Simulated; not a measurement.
# MgSe: single-point calculation

MgSe (2 atoms in the cell), computed with DFT r2SCAN, scalar-relativistic, plane waves, PAW, no spin polarisation.

The structure derives from an entry of the Crystallography Open Database. It belongs to a series of runs on one base structure; here: ratio of the length along [111] to the lengths across it x 0.5, volume and fractional coordinates fixed. Figures and captions count atoms from 1; the log counts them from 0 in places.

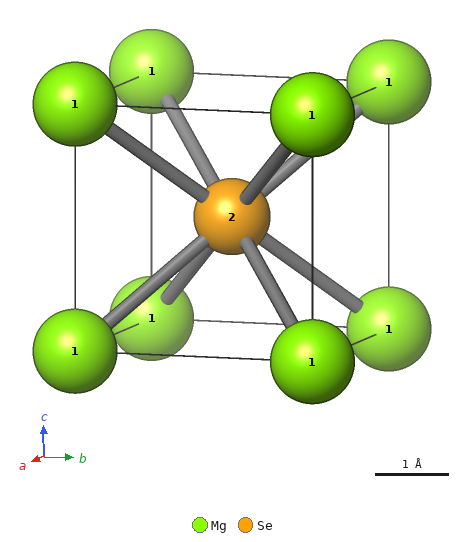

Figure 1. The structure as given in the input (ball-and-stick view of the cell of the calculation, seen slightly off an axis; atoms are numbered from 1 in the order of the input). An atom can appear more than once, as a periodic image. Near neighbours in the periodic cell (some may lie outside the picture): Mg has 8 Se at 2.97 Å; Se has 8 Mg at 2.97 Å.

**Results in brief**

- outcome: converged
- space group (tolerance 0.01 Å): Pm-3m (221)
- electrons treated: 26
- free energy: −7406.1204 eV
- Fermi energy: 9.119 eV
- gap on the k-point mesh: none (metallic)
- pressure: −0.03 GPa
- largest force (length of the vector): under 0.001 eV/Å
- hardware: 1 thread of Arm Neoverse V1, 24 GiB of memory available, shared host
- wall time: 8.3 s
- peak memory: 0.41 GiB

**The input**
```yaml
crystal:
  lattice:
    - [-1.1446382738, 2.2892765477, 2.2892765477]
    - [2.2892765477, -1.1446382738, 2.2892765477]
    - [2.2892765477, 2.2892765477, -1.1446382738]
  atoms:
    - { symbol: Mg, position: [0.0, 0.0, 0.0] }
    - { symbol: Se, position: [0.5, 0.5, 0.5] }
basis:
  ecutwfc: 500
kpoints:
  mp_grid: { grid: [10, 10, 10] }
hamiltonian:
  xc: r2scan
scf:
  occupations: { method: gaussian, width: 0.05 }
output:
  forces: true
  stress: true
  eigenvalues: true
  write_density: true
  write_potential: true
  elf: true
  volumetric_format: npy
```

Launch command:
```bash
dft run input.yaml --threads 1 --pin off --max-ram 2560MiB --backend cpu --events-out ev --progress --plain --runs-dir out
```

**Output**
```
Engine: dft, aarch64-unknown-linux-gnu
Pseudopotentials: kind: paw
Pseudopotential: Mg, paw, valence charge 10, recommended cutoff 500 eV (meta_gga), Mg.paw
Pseudopotential: Se, paw, valence charge 16, recommended cutoff 500 eV (meta_gga), Se.paw
Functional definition: r2SCAN
  parameter k0 = 0.174
  parameter k1 = 0.065
  parameter a1 = 4.9479
  exchange = r2scan_x(k0 = k0, k1 = k1, a1 = a1)
  correlation = r2scan_c
Crystal: 2 atoms, lattice volume = 40.492 Å³
Basis set: ecut = 500 eV, 1021 PW (Γ), exchange–correlation on 108×108×108 points (64 copies of the dense FFT grid, shifted against one another)
Bands: 17, of which v1, the nominal top of the filled ones, is band 13 counted from 1 (12 counted from 0)
Symmetry: 48 space group operations
Space group: Pm-3m (ITA 221), of the structure as read, at distance tolerance 3.4e-5 Å
k-points: 56 of 1000
Non-local potential: Mg, projectors of the file, l = 0: 3, l = 1: 2, l = 2: 1
Non-local potential: Se, projectors of the file, l = 0: 2, l = 1: 2, l = 2: 3, l = 3: 1
PAW form: soft (Blöchl's): semilocal exchange-correlation on the pseudo side does not see the compensation charge
PAW frozen core: Mg, regenerated for the run's functional (the file was generated under x = pbe(κ = 0.804, μ = 0.2195149727645171), c = pbe(β = 0.06672455060314922))
PAW frozen core: Se, regenerated for the run's functional (the file was generated under x = pbe(κ = 0.804, μ = 0.2195149727645171), c = pbe(β = 0.06672455060314922))
PAW one-centre angular grid: Mg, 302 points (default); XC on 224 Gauss nodes
PAW one-centre angular grid: Se, 590 points (default); XC on 160 Gauss nodes
Initial density: superposition of atomic densities (neutral atoms: chi_scale 0, normalization atom), corrected by the library's trained network
Initial wavefunctions: pseudopotential atomic-orbital guess
Functional: x = r2scan, c = r2scan; τ floored in thin density (d = 2e-4 eV/Å³)
SCF iter   1: F=—  HF=-7406.077284 eV  |F-HF|=—  |Δ(HF+E_count)|=         —  Δρ=1.01e-2  dr2=6.49e-2  dr2_τ=6.53e-3  ethr=1.77e-3  ⟨swp⟩=5.8  Hψ=4632  notcnv=0
preconditioner: auto → none  [metal: Δε(μ)=0.030 eV  Ē_g=11.387 eV  σ=0.050 eV  W_gap=0.33  n_scr=6 (ndim 8)  ℏωp=16.5 eV  f_vac=0.000  D(μ)=0.61/eV (n_scr^D=0)  sad-step TF]
SCF iter   2: F=—  HF=-7406.124452 eV  |F-HF|=—  |Δ(HF+E_count)|=   4.72e-2  Δρ=6.93e-3  dr2=3.87e-2  dr2_τ=1.90e-4  ethr=2.50e-4  ⟨swp⟩=2.1  Hψ=1872  notcnv=0
SCF iter   3: F=—  HF=-7406.122639 eV  |F-HF|=—  |Δ(HF+E_count)|=   1.81e-3  Δρ=3.68e-3  dr2=7.09e-3  dr2_τ=2.58e-4  ethr=1.49e-4  ⟨swp⟩=2.1  Hψ=1401  notcnv=0
SCF iter   4: F=—  HF=-7406.120397 eV  |F-HF|=—  |Δ(HF+E_count)|=   2.24e-3  Δρ=6.20e-4  dr2=6.73e-5  dr2_τ=3.74e-6  ethr=2.73e-5  ⟨swp⟩=2.0  Hψ=1353  notcnv=0
SCF iter   5: F=—  HF=-7406.120431 eV  |F-HF|=—  |Δ(HF+E_count)|=   3.32e-5  Δρ=1.87e-4  dr2=1.39e-5  dr2_τ=4.43e-7  ethr=2.59e-7  ⟨swp⟩=2.0  Hψ=1626  notcnv=0
SCF iter   6: F=-7406.120428 eV  HF=-7406.120428 eV  |F-HF|=2.26e-7  |Δ(HF+E_count)|=   2.55e-6  Δρ=1.73e-5  dr2=7.45e-8  dr2_τ=3.06e-9  ethr=3.85e-10  ⟨swp⟩=6.9  Hψ=6922  notcnv=0
SCF 1 converged in 6 iterations: F = -7406.120428 eV  dr2 = 7.45e-8
  greatest PAW one-centre occupation: 1.000 electrons in one spin orbital (limit 2), on the Mg atom at site 0 (counted from 0), in its partial waves of l = 0
```

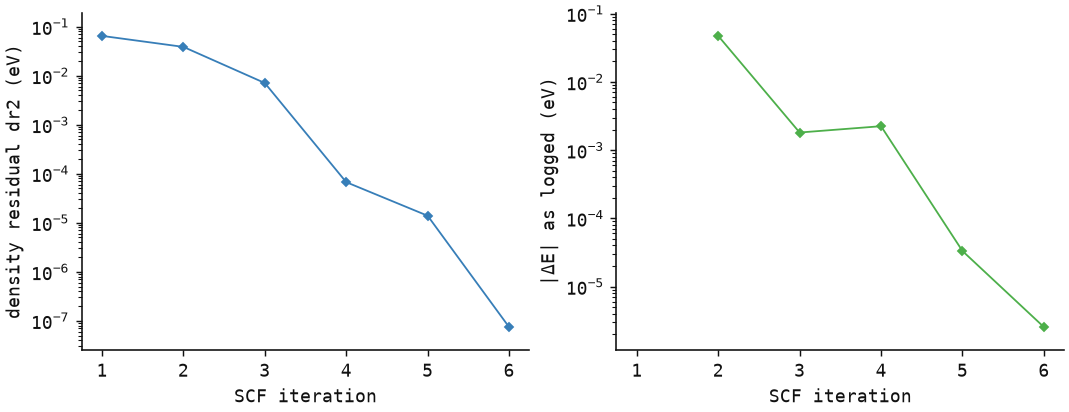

Figure 2. Convergence of the self-consistent field: density residual dr2 and size of the energy change against the SCF iteration. The residual falls at every step.

```
SCF converged after 6 iterations
Free energy (F): -7406.120428 eV
Harris-Foulkes:  -7406.120428 eV  (|F-HF|=2.26e-7)
Internal energy: -7406.120000 eV  (E = F + TS)
E sigma→0 (E₀):  -7406.120214 eV
Entropy (-TS):   -0.000428 eV (-0.214 meV/atom)
Fermi energy:    9.118939 eV
--- Per-component energies (eV) ---
  E_band       = -722.322817
  E_kinetic    = 196.247174
  E_local      = -3750.352005  (includes V_loc(G=0)·N_el)
  E_nonlocal   = -500.392278
  E_hartree    = 1654.324070
  E_xc         = -126.523940
  E_vxc        = -146.625092  (∫ρ·V_xc dr)
  E_paw        = -2221.771885  (= ΣΔE_a)
  E_vpaw       = 162.341929  (= ΣTr[D̂ρ^β])
  E_aug_tail   = -0.000210  (compensation charges beyond the density's cutoff)
  E_vtau       = 7.808214  (kinetic-family band-sum trace: ∫τ·v_τ [+ j·A + Jᵃ·Aᵃ] dr)
  E_ewald      = -2655.859948
  E_core_change = -1.790978  (= ΣΔE_core)
  E_smearing   = -0.000428  (= −TS)
  E_closure    = 0.000000  (closes the sum)
  Σ components = -7406.120428   (vs F -7406.120428, Δ=0.00e0)
--- Forces (eV/Å), atoms counted from 1 ---
  atom   1  Mg    -0.00000000     0.00000000     0.00000000
  atom   2  Se     0.00000000     0.00000000     0.00000000
  max |Σ_I F_I| component: 3.62e-31 eV/Å
--- Stress (GPa, compression-positive) ---
       -0.029727      -0.000000      -0.000000
       -0.000000      -0.029727      -0.000000
       -0.000000      -0.000000      -0.029727
  P = ⅓ Tr σ = -0.0297 GPa (-0.297 kbar)
--- Band table (eV; the first three rows and the last of 56) ---
  k-point 0: bands = ["-71.1772", "-38.9013", "-38.9013", "-38.9013", "-38.9012", "-38.9012", "-36.2696", "-36.2696", "-36.2696", "-5.5684", "7.6999", "7.6999", "7.6999", "9.6632", "13.6365", "13.6365", "21.1945"]
  k-point 1: bands = ["-71.1771", "-38.9013", "-38.9013", "-38.9013", "-38.9012", "-38.9009", "-36.2702", "-36.2695", "-36.2695", "-5.4891", "6.6834", "7.7683", "7.7683", "10.2988", "13.7661", "14.3153", "20.2480"]
  k-point 2: bands = ["-71.1771", "-38.9015", "-38.9015", "-38.9012", "-38.9011", "-38.9002", "-36.2718", "-36.2694", "-36.2694", "-5.2667", "5.1013", "7.9582", "7.9582", "11.0494", "14.1545", "15.8089", "18.7662"]
  k-point 55: bands = ["-71.1764", "-38.9027", "-38.9027", "-38.9027", "-38.8969", "-38.8969", "-36.2744", "-36.2744", "-36.2744", "-2.8545", "5.2386", "5.2386", "5.2386", "10.6567", "10.6567", "10.6567", "13.5588"]
```

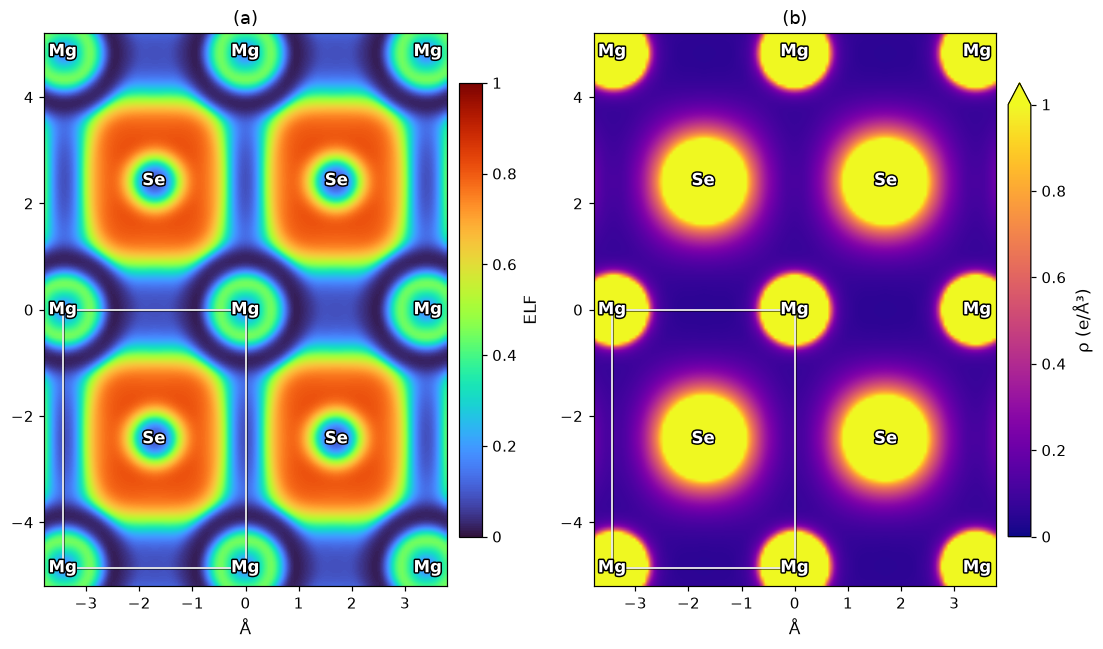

Figure 3. (a) ELF; (b) valence pseudo-density on the (011) plane of the conventional cell. Atoms in the plane: Mg and Se. Mg–Se (2.97 Å): ρ at the midpoint is about 0.18 e/Å³, with its minimum of 0.1 e/Å³ about 1.1 Å from Mg; the ELF is about 0.65 at the midpoint; a polar contact without a shared pair, in a metal. Away from the nuclei the density in this plane falls to 0.05 e/Å³ at its lowest. In a PAW calculation such maps are meaningful between the atoms, not at the nuclei.

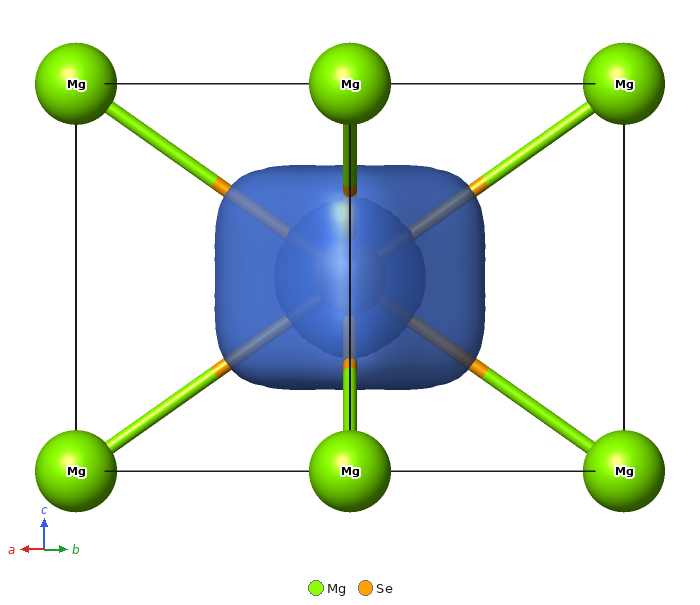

Figure 4. Isosurface of the electron localisation function at 0.75 (blue), seen along [110]. Core shells and regions of very low density are left out. Sticks mark near contacts. The outline is the cell set on symmetry axes. Profiles from the grid: Mg–Se (2.97 Å): the ELF is about 0.65 at the midpoint.
